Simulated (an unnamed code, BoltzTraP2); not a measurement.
## RbBr: band edges, effective masses and transport

Wanted: the gap, valleys, effective masses and constant-relaxation-time transport of RbBr.

Main program and level: unnamed code; DFT LDA, scalar-relativistic, plane waves, PAW.

## Step 1: The starting structure

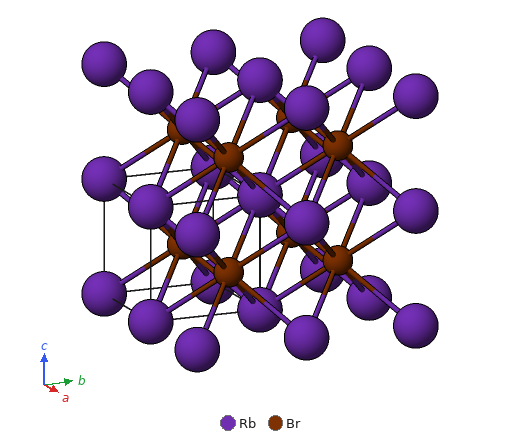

Start, viewed slightly off an axis; rubidium purple, bromine brown. 2×2×2 cells are drawn. Some periodic images of atoms are drawn too.

## Step 2: A first look on a coarse mesh

A coarse mesh with broad smearing shows cheaply whether there is a gap and how far the cell is from rest. The later settings follow from it.

input.yaml reads:

```yaml
crystal:
  lattice:
    - [4.126077, 0.0, 0.0]
    - [0.0, 4.126077, 0.0]
    - [0.0, 0.0, 4.126077]
  atoms:
    - { symbol: Rb, position: [0.0, 0.0, 0.0] }
    - { symbol: Br, position: [0.5, 0.5, 0.5] }
kpoints:
  mp_grid: { grid: [4, 4, 4] }
hamiltonian:
  xc: lda
scf:
  occupations: { method: gaussian, width: 0.1 }
output:
  forces: true
  stress: true
  eigenvalues: true
```

Run with:

```console
> dft run input.yaml --threads 2 --pin off --max-ram 5120MiB --backend cpu --events-out ev --progress --plain --runs-dir out
```

Numbers of over 12 decimals in the logs are rounded to 6 here.

The program printed:

```text
Engine: dft, aarch64-unknown-linux-gnu
Pseudopotentials: kind: paw
Pseudopotential: Rb, paw, valence charge 9, recommended cutoff 420 eV (normal), Rb.paw
Pseudopotential: Br, paw, valence charge 7, recommended cutoff 420 eV (normal), Br.paw
Functional definition: SPW92
  exchange = slater_x
  correlation = pw_c
Crystal: 2 atoms, lattice volume = 70.244 Å³
Basis set: ecut = 420 eV, 1357 PW (Γ)
Bands: 12, of which v1, the nominal top of the filled ones, is band 8 counted from 1 (7 counted from 0)
Symmetry: 48 space group operations
Space group: Pm-3m (ITA 221), of the structure as read, at distance tolerance 4.1e-5 Å
k-points: 10 of 64
Non-local potential: Rb, projectors of the file, l = 0: 3, l = 1: 2, l = 2: 2
Non-local potential: Br, projectors of the file, l = 0: 2, l = 1: 2, l = 2: 2
PAW form: soft (Blöchl's): semilocal exchange-correlation on the pseudo side does not see the compensation charge
PAW frozen core: Rb, regenerated for the run's functional, and the local potential with it (the file was generated under x = pbe(κ = 0.804, μ = 0.219515), c = pbe(β = 0.066725))
PAW frozen core: Br, regenerated for the run's functional, and the local potential with it (the file was generated under x = pbe(κ = 0.804, μ = 0.219515), c = pbe(β = 0.066725))
PAW one-centre angular grid: Rb, 110 points (default); XC on 64 Gauss nodes
PAW one-centre angular grid: Br, 110 points (default); XC on 64 Gauss nodes
Initial density: superposition of atomic densities (neutral atoms: chi_scale 0, normalization atom), corrected by the library's trained network
Initial wavefunctions: pseudopotential atomic-orbital guess
Functional: x = slater, c = lda
SCF iter   1: F=—  HF=-5868.071900 eV  |F-HF|=—  |Δ(HF+E_count)|=         —  Δρ=4.31e-3  dr2=8.77e-3  ethr=1.77e-3  ⟨swp⟩=7.7  Hψ=835  notcnv=0
preconditioner: auto → none  [insulator: Δε(μ)=3.619 eV  Ē_g=13.148 eV  σ=0.100 eV  W_gap=1.00  n_scr=6 (ndim 8)  ℏωp=16.6 eV  f_vac=0.000  D(μ)=0.00/eV (n_scr^D=0)  ε∞_Penn≈2.6]
SCF iter   2: F=—  HF=-5868.070130 eV  |F-HF|=—  |Δ(HF+E_count)|=   1.77e-3  Δρ=2.10e-3  dr2=1.64e-3  ethr=5.48e-5  ⟨swp⟩=2.2  Hψ=242  notcnv=0
SCF iter   3: F=—  HF=-5868.069912 eV  |F-HF|=—  |Δ(HF+E_count)|=   2.18e-4  Δρ=2.85e-4  dr2=7.52e-5  ethr=1.03e-5  ⟨swp⟩=1.2  Hψ=128  notcnv=0
SCF iter   4: F=—  HF=-5868.069891 eV  |F-HF|=—  |Δ(HF+E_count)|=   2.07e-5  Δρ=4.23e-5  dr2=1.03e-6  ethr=4.70e-7  ⟨swp⟩=2.4  Hψ=180  notcnv=0
iter 5 did not close the SCF: its close was put off for the readings that it lacked (scf_convergence_deferred on its scf_iter line)
SCF iter   5: F=-5868.069891 eV  HF=-5868.069891 eV  |F-HF|=2.71e-8  |Δ(HF+E_count)|=   2.18e-7  Δρ=1.05e-5  dr2=4.84e-8  ethr=6.42e-9  ⟨swp⟩=2.1  Hψ=196  notcnv=0
SCF iter   6: F=-5868.069891 eV  HF=-5868.069891 eV  |F-HF|=6.60e-9  |Δ(HF+E_count)|=   8.27e-9  Δρ=2.95e-6  dr2=1.02e-8  ethr=3.03e-10  ⟨swp⟩=3.9  Hψ=623  notcnv=0
SCF 1 converged in 6 iterations: F = -5868.069891 eV  dr2 = 1.02e-8
  greatest PAW one-centre occupation: 0.973 electrons in one spin orbital (limit 2), on the Rb atom at site 0 (counted from 0), in its partial waves of l = 0
SCF converged after 6 iterations
Free energy (F): -5868.069891 eV
Harris-Foulkes:  -5868.069891 eV  (|F-HF|=6.60e-9)
Internal energy: -5868.069891 eV  (E = F + TS)
E sigma→0 (E₀):  -5868.069891 eV
Fermi energy:    4.287300 eV
--- Per-component energies (eV) ---
  E_band       = -95.352253
  E_kinetic    = 327.062876
  E_local      = -721.560057  (includes V_loc(G=0)·N_el)
  E_nonlocal   = 248.909374
  E_hartree    = 172.128418
  E_xc         = -390.921879
  E_vxc        = -242.061621  (∫ρ·V_xc dr)
  E_paw        = -4684.224481  (= ΣΔE_a)
  E_vpaw       = -51.960516  (= ΣTr[D̂ρ^β])
  E_aug_tail   = -0.000002  (compensation charges beyond the density's cutoff)
  E_ewald      = -819.941911
  E_core_change = 0.477770  (= ΣΔE_core)
  E_smearing   = -0.000000  (= −TS)
  E_closure    = 0.000000  (closes the sum)
  Σ components = -5868.069891   (vs F -5868.069891, Δ=0.00e0)
--- Forces (eV/Å), atoms counted from 1 ---
  atom   1  Rb    -0.00000000     0.00000000    -0.00000000
  atom   2  Br     0.00000000    -0.00000000    -0.00000000
  max |Σ_I F_I| component: 1.28e-30 eV/Å
--- Stress (GPa, compression-positive) ---
       -1.950587       0.000000       0.000000
        0.000000      -1.950587       0.000000
        0.000000       0.000000      -1.950587
  P = ⅓ Tr σ = -1.9506 GPa (-19.506 kbar)
--- Band table (eV; the first three rows and the last of 10) ---
  k-point 0: bands = [... 4 lower, -6.5552, 2.2925, 2.2925, 2.2925, 6.1214, 7.7637, 7.7637, 12.2682]
  k-point 1: bands = [... 4 lower, -6.5300, 1.3337, 2.2539, 2.2539, 7.4509, 8.2240, 8.9817, 12.0317]
  k-point 2: bands = [... 4 lower, -6.5045, 0.6500, 2.2126, 2.2126, 9.0641, 9.2198, 9.7868, 10.9247]
  k-point 9: bands = [... 4 lower, -6.7941, 1.0667, 1.0667, 1.0667, 10.3936, 10.3936, 10.3936, 11.6227]
```

Elapsed: 0.37 s, on 2 threads of Arm Neoverse V2, shared host; peak memory 0.26 GiB; 0.64 s of CPU time.

A gap read on the k-mesh alone can miss the band edges.

This step gave:

```yaml
free_energy: -5868.0699 eV
pressure: -1.951 GPa
energy_per_atom: -2934.0349 eV
volume_per_atom: 35.12 Å³
vbm_k: 0, -0.5, -0.5
cbm_k: 0, 0, 0
gap_on_the_ground_state_mesh: 3.671 eV
direct_gap_on_the_ground_state_mesh: 3.829 eV
```

The cell starts stretched (-2.0 GPa), and the mesh shows a gap of 3.67 eV.

## Step 3: Relaxing the structure

Band edges move by tens of meV for each per cent of volume, so cell and ions are relaxed before anything is read from the bands.

input.yaml, the sections that differ from step 2:

```yaml
kpoints:
  mp_grid: { grid: [6, 6, 6] }
scf:
  occupations: { method: gaussian, width: 0.02 }
output:
  forces: true
  stress: true
  eigenvalues: true
  write_density: true
  write_potential: true
  elf: true
  volumetric_format: npy
relax:
  adjacent_minimum: "off"
  f_tol: 0.005
  max_steps: 80
  cell: { stress_tol: 0.05 }
# crystal, hamiltonian: as in step 2
```

The program printed:

```text
[...]
Crystal: 2 atoms, lattice volume = 70.244 Å³
Basis set: ecut = 420 eV, 1357 PW (Γ)
Bands: 12, of which v1, the nominal top of the filled ones, is band 8 counted from 1 (7 counted from 0)
Symmetry: 48 space group operations
[...]
k-points: 20 of 216
[...]
SCF iter   1: F=—  HF=-5868.075007 eV  |F-HF|=—  |Δ(HF+E_count)|=         —  Δρ=4.37e-3  dr2=9.91e-3  ethr=1.77e-3  ⟨swp⟩=8.6  Hψ=1721  notcnv=0
[...]
SCF iter   6: F=-5868.073111 eV  HF=-5868.073111 eV  |F-HF|=3.55e-10  |Δ(HF+E_count)|=  7.35e-10  Δρ=9.05e-7  dr2=5.06e-10  ethr=1.36e-10  ⟨swp⟩=7.2  Hψ=1562  notcnv=0
SCF 1 converged in 6 iterations: F = -5868.073111 eV  dr2 = 5.06e-10
[...]
relax step   1: F+E_penalty+E_count = -5868.07311062 eV  Δ(F+E_penalty+E_count) = +0.000e0 eV  max|allowed force component| = 5.588e-31 eV/Å  Δτ_max = 0.0000 Å  P = -1.974 GPa  Ω = 70.244 Å³  (6 SCF iters, dr2 threshold 1.00e-7 eV, accepted)
Crystal: 2 atoms, lattice volume = 66.763 Å³
Basis set: ecut = 420 eV, 1309 PW (Γ)
[...]
iter 1 solved again at ethr=7.40e-6 eV; its pass at ethr=3.10e-3 eV (dr2=1.18e-3 eV) is discarded
[...]
SCF iter   5: F=-5868.109183 eV  HF=-5868.109183 eV  |F-HF|=2.80e-8  |Δ(HF+E_count)|=   8.40e-7  Δρ=1.22e-5  dr2=8.76e-8  ethr=1.25e-9  ⟨swp⟩=8.9  Hψ=2005  notcnv=0
SCF 2 converged in 5 iterations: F = -5868.109183 eV  dr2 = 8.76e-8
relax step   2: F+E_penalty+E_count = -5868.10918283 eV  Δ(F+E_penalty+E_count) = -3.607e-2 eV  max|allowed force component| = 2.136e-31 eV/Å  Δτ_max = 0.0000 Å  P = -1.278 GPa  Ω = 66.763 Å³  energy of the carried Pulay correction = +3.028e-4 eV  (5 SCF iters, dr2 threshold 2.00e-7 eV, accepted)
Crystal: 2 atoms, lattice volume = 61.208 Å³
Basis set: ecut = 420 eV, 1213 PW (Γ)
[...]
SCF iter   5: F=-5868.126323 eV  HF=-5868.126323 eV  |F-HF|=7.89e-9  |Δ(HF+E_count)|=   2.92e-8  Δρ=7.39e-6  dr2=1.48e-8  ethr=1.25e-9  ⟨swp⟩=11.8  Hψ=1960  notcnv=0
SCF 3 converged in 5 iterations: F = -5868.126323 eV  dr2 = 1.48e-8
relax step   3: F+E_penalty+E_count = -5868.12632321 eV  Δ(F+E_penalty+E_count) = -1.714e-2 eV  max|allowed force component| = 1.196e-30 eV/Å  Δτ_max = 0.0000 Å  P = +0.477 GPa  Ω = 61.208 Å³  energy of the carried Pulay correction = +8.194e-4 eV  (5 SCF iters, dr2 threshold 2.00e-7 eV, accepted)
[...]
relax step   4: F+E_penalty+E_count = -5868.12795699 eV  Δ(F+E_penalty+E_count) = -1.634e-3 eV  max|allowed force component| = 1.344e-30 eV/Å  Δτ_max = 0.0000 Å  P = -0.064 GPa  Ω = 62.625 Å³  energy of the carried Pulay correction = +6.835e-4 eV  (4 SCF iters, dr2 threshold 2.00e-7 eV, accepted)
[...]
relax step   5: F+E_penalty+E_count = -5868.12800961 eV  Δ(F+E_penalty+E_count) = -5.263e-5 eV  max|allowed force component| = 8.094e-31 eV/Å  Δτ_max = 0.0000 Å  P = -0.003 GPa  Ω = 62.453 Å³  energy of the carried Pulay correction = +6.999e-4 eV  (4 SCF iters, dr2 threshold 1.04e-8 eV, accepted)
[...]
SCF iter   5: F=-5868.127287 eV  HF=-5868.127287 eV  |F-HF|=6.37e-12  |Δ(HF+E_count)|=  1.46e-11  Δρ=2.14e-7  dr2=1.17e-11  ethr=1.00e-12  ⟨swp⟩=7.3  Hψ=1254  notcnv=0
SCF 6 converged in 5 iterations: F = -5868.127287 eV  dr2 = 1.17e-11
relax step   6: F+E_penalty+E_count = -5868.12728684 eV  Δ(F+E_penalty+E_count) = +7.228e-4 eV  max|allowed force component| = 3.616e-31 eV/Å  Δτ_max = 0.0000 Å  P = -0.003 GPa  Ω = 62.453 Å³  stress off target by 2.78e-3 GPa  SCF on the basis re-selected at this cell (its energy is not comparable with the rows above)  (5 SCF iters)
basis re-selected at this cell: Δ(F+E_penalty+E_count) = +7.228e-4 eV, ΔP = -0.000 GPa vs the last step (what re-selecting the basis moved, of the pressure what is left beyond the Pulay correction that the steps carried, after the strain that the cell walked since its last selection, with what the two solves' SCF thresholds leave and, on support functions, any second-order correction that the steps lacked; it is no measure of the basis error at this ecutwfc). The dense FFT grid was sized anew with the basis: this SCF ran on 27×27×27 points, the steps before it on 30×30×30, so part of this shift can come from that change (see relax.cell in the input reference). [rest of the remark cut]
SCF converged after 5 iterations
Free energy (F): -5868.127287 eV
[...]
Internal energy: -5868.127287 eV  (E = F + TS)
E sigma→0 (E₀):  -5868.127287 eV
Fermi energy:    5.539618 eV
[...]
--- Stress (GPa, compression-positive) ---
       -0.002775      -0.000000      -0.000000
       -0.000000      -0.002775       0.000000
       -0.000000       0.000000      -0.002775
  P = ⅓ Tr σ = -0.0028 GPa (-0.028 kbar)
--- Band table (eV; the first three rows and the last of 20) ---
  k-point 0: bands = [... 4 lower, -5.3607, 3.3292, 3.3292, 3.3292, 7.5954, 8.6333, 8.6333, 13.6230]
  k-point 1: bands = [... 4 lower, -5.3411, 2.6821, 3.2934, 3.2934, 8.3503, 8.8629, 9.3855, 13.4693]
  k-point 2: bands = [... 4 lower, -5.3015, 1.7388, 3.2184, 3.2184, 9.5063, 9.8030, 10.9264, 13.0148]
  k-point 19: bands = [... 4 lower, -5.6881, 1.7815, 1.7815, 1.7815, 11.8743, 11.8743, 11.8743, 13.2702]
--- Relaxed structure (5 steps of the walk, 5 accepted, 1 SCFs on fresh bases) ---
  F+E_penalty+E_count = -5868.12728684 eV   max|allowed force component| = 3.616e-31 eV/Å   (the final SCF, on the basis selected at the relaxed cell)
  cell:  # Å, volume = 62.4531 Å³
    - [3.967509, 0, 0]
    - [0, 3.967509, 0]
    - [0, 0.0, 3.967509]
  atoms:
    - { symbol: Rb, position: [0, 0, 0] }
    - { symbol: Br, position: [0.5, 0.5, 0.5] }
```

Elapsed: 3.2 s, on 2 threads; peak memory 0.3 GiB.

The steps of the relaxation:

```tsv
step	energy less that of the first step (eV)	largest force component (eV/Å)	pressure (GPa)	volume (Å³)
1	0.0000	0.0000	-1.97	70.24
2	-0.0361	0.0000	-1.28	66.76
3	-0.0532	0.0000	0.48	61.21
4	-0.0548	0.0000	-0.06	62.63
5	-0.0549	0.0000	0.00	62.45
6*	-0.0542	0.0000	0.00	62.45
```

Relaxation steps marked * repeat the geometry before them on a plane-wave basis chosen anew for their cell, so energy and pressure can jump there.

Forces are held to the 48 operations that the run works with; a distortion that breaks them can't arise in this run.

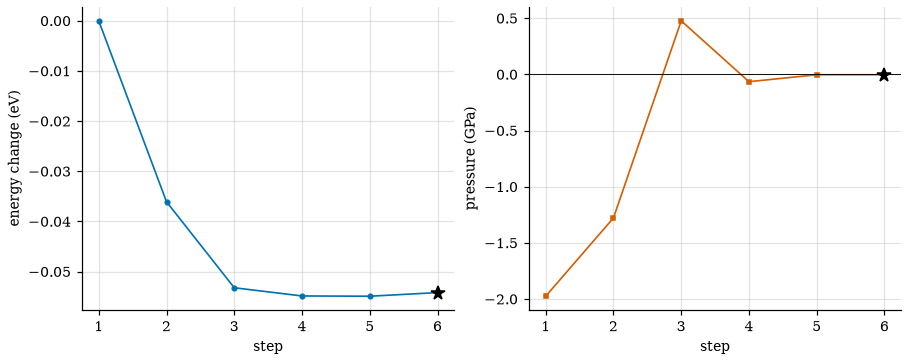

Energy and pressure along the relaxation. Stars mark steps on a basis chosen anew.

```tsv
conventional cell, symmetrised	before	after	change
a (Å)	4.126	3.968	-3.8 %
b (Å)	4.126	3.968	-3.8 %
c (Å)	4.126	3.968	-3.8 %
volume (Å³/atom)	35.12	31.23	-11.1 %
```

Final coordinates:

```xyz
2
Lattice="3.9675 0.0000 0.0000 0.0000 3.9675 0.0000 0.0000 0.0000 3.9675" Properties=species:S:1:pos:R:3 pbc="T T T"
Rb    0.0000    0.0000    0.0000
Br    1.9838    1.9838    1.9838
```

This step gave:

```
free energy                         : -5868.1273 eV
pressure                            : -0.002775 GPa
energy per atom                     : -2934.0636 eV
volume per atom                     : 31.23 Å³
gap on the ground-state mesh        : 4.112 eV
direct gap on the ground-state mesh : 4.266 eV
```

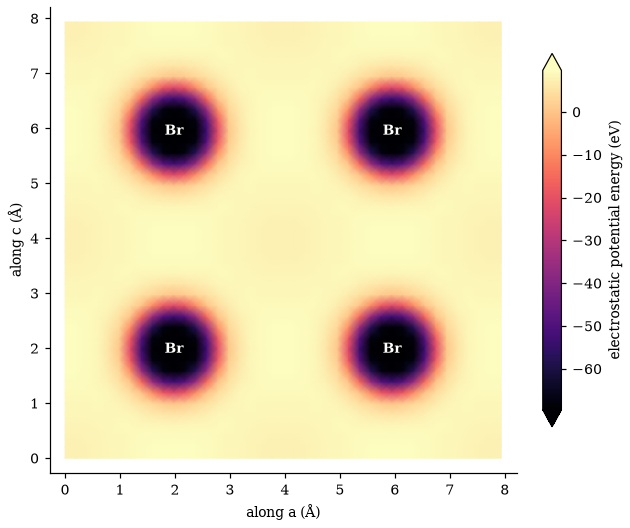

Electrostatic potential energy in the ac plane at fractional y = 0.500, with atoms of Br within 0.2 Å of it. With pseudopotentials it is smooth inside the atoms' cores, unlike the true potential.

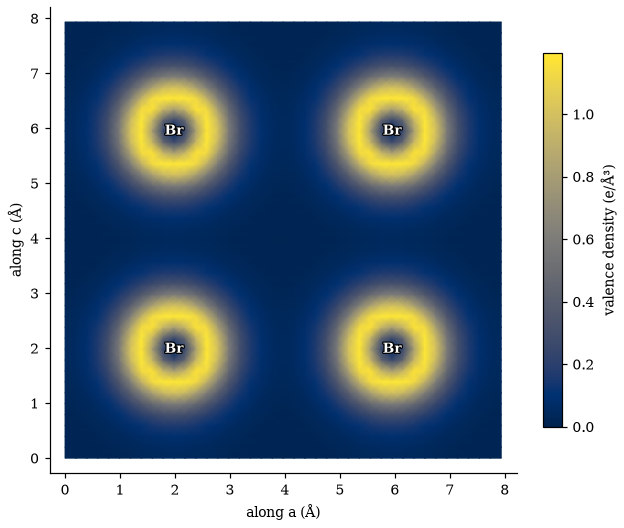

Valence density in the ac plane at fractional y = 0.500, with atoms of Br within 0.2 Å of it. It is the smooth field of the valence electrons, not physical close to the nuclei.

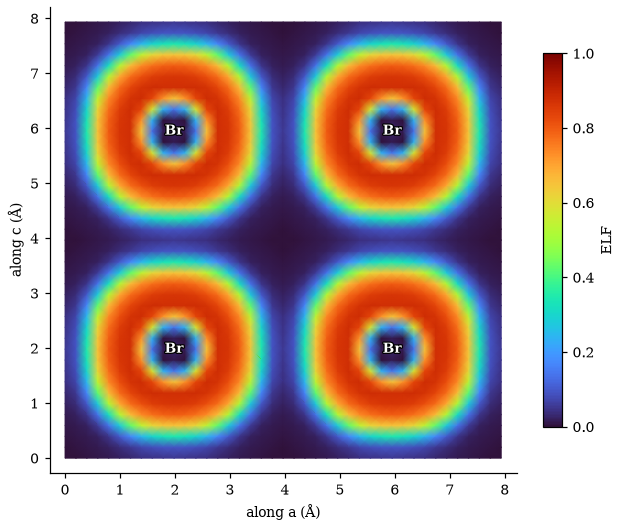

ELF in the ac plane at fractional y = 0.500, with atoms of Br within 0.2 Å of it. It is the smooth field of the valence electrons, not physical close to the nuclei.

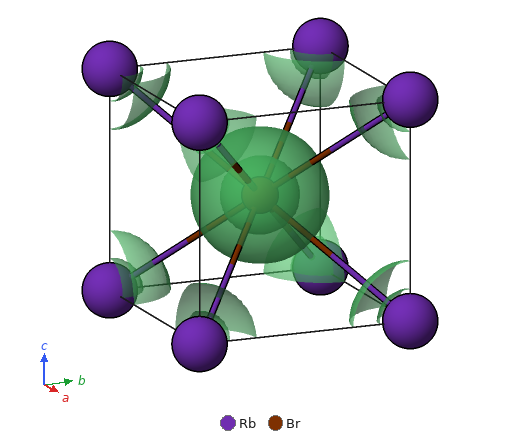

Surface of ELF = 0.8.

The relaxation ends with a pressure of 0.00 GPa.

## Step 4: Relaxation

This relaxation starts from the cell in which the run before ended, with a plane-wave basis chosen for that cell.

input.yaml, the sections that differ from step 3:

```yaml
crystal:
  lattice:
    - [3.9675089043, 0.0, 0.0]
    - [0.0, 3.9675089043, 0.0]
    - [0.0, 0.0, 3.9675089043]
  atoms:
    - { symbol: Rb, position: [0.0, 0.0, 0.0] }
    - { symbol: Br, position: [0.5, 0.5, 0.5] }
output:
  forces: true
  stress: true
  eigenvalues: true
# kpoints, hamiltonian, scf, relax: as in step 3
```

The program printed:

```text
[...]
Crystal: 2 atoms, lattice volume = 62.453 Å³
Basis set: ecut = 420 eV, 1213 PW (Γ)
Bands: 12, of which v1, the nominal top of the filled ones, is band 8 counted from 1 (7 counted from 0)
Symmetry: 48 space group operations
[...]
k-points: 20 of 216
[...]
k-point 19: bands = [... 4 lower, -5.6881, 1.7815, 1.7815, 1.7815, 11.8743, 11.8743, 11.8743, 13.2702]
--- Relaxed structure (1 steps of the walk, 1 accepted, 1 SCFs on fresh bases) ---
[...]
cell:  # Å, volume = 62.4531 Å³
    - [3.9675089043, 0.0, 0.0]
    - [0.0, 3.9675089043, 0.0]
    - [0.0, 0.0, 3.9675089043]
  atoms:
    - { symbol: Rb, position: [0.0, 0.0, 0.0] }
    - { symbol: Br, position: [0.500000, 0.500000, 0.500000] }
[key lines of the parts left out:]
SCF converged after 4 iterations
Free energy (F): -5868.127287 eV
Fermi energy:    5.539619 eV
P = ⅓ Tr σ = -0.0028 GPa (-0.028 kbar)
```

It took 1.1 s on 2 threads; peak memory 0.28 GiB.

Little changed from the start: no atom moved by 0.005 Å and no cell edge by 0.1 %.

This step gave:

- pressure: -0.002777 GPa

## Step 5: Tight relaxation

The runs that follow take small differences, which need a base closer to rest than an ordinary relaxation gives.

input.yaml, the sections that differ from step 4:

```yaml
scf:
  occupations: { method: fixed }
relax:
  adjacent_minimum: "off"
  f_tol: 0.001
  max_steps: 60
  cell: { stress_tol: 0.01 }
# crystal, kpoints, hamiltonian, output: as in step 4
```

The program printed:

```text
[...]
Crystal: 2 atoms, lattice volume = 62.453 Å³
Basis set: ecut = 420 eV, 1213 PW (Γ)
Bands: 12, of which v1, the nominal top of the filled ones, is band 8 counted from 1 (7 counted from 0)
Symmetry: 48 space group operations
[...]
k-points: 20 of 216
[...]
k-point 19: bands = [... 4 lower, -5.6881, 1.7815, 1.7815, 1.7815, 11.8743, 11.8743, 11.8743, 13.2702]
--- Relaxed structure (1 steps of the walk, 1 accepted, 1 SCFs on fresh bases) ---
[...]
cell:  # Å, volume = 62.4531 Å³
    - [3.9675089043, 0.0, 0.0]
    - [0.0, 3.9675089043, 0.0]
    - [0.0, 0.0, 3.9675089043]
  atoms:
    - { symbol: Rb, position: [0.0, 0.0, 0.0] }
    - { symbol: Br, position: [0.500000, 0.500000, 0.500000] }
[key lines of the parts left out:]
SCF converged after 5 iterations
Free energy (F): -5868.127287 eV
Fermi energy:    3.483729 eV
P = ⅓ Tr σ = -0.0028 GPa (-0.028 kbar)
```

Run time: 1.1 s. Hardware: 2 threads; peak memory 0.28 GiB; 2 s of CPU time.

Little changed from the start: no atom moved by 0.005 Å and no cell edge by 0.1 %.

This step gave:

```yaml
pressure: -0.002774 GPa
```

(Continued in part 2 of 3.)

[Launcher and loader lines and one remark on files are left out of these logs.]

[Logs are printed without paths, hosts, clocks, repeated set-up lines and the standing remarks that a program may print on its own settings, such as how far it seeks lower states.]

[Hosts, paths, dates, database ids (printed as entryN), source tags and the programs' standing remarks are cut or masked in the printed files.]
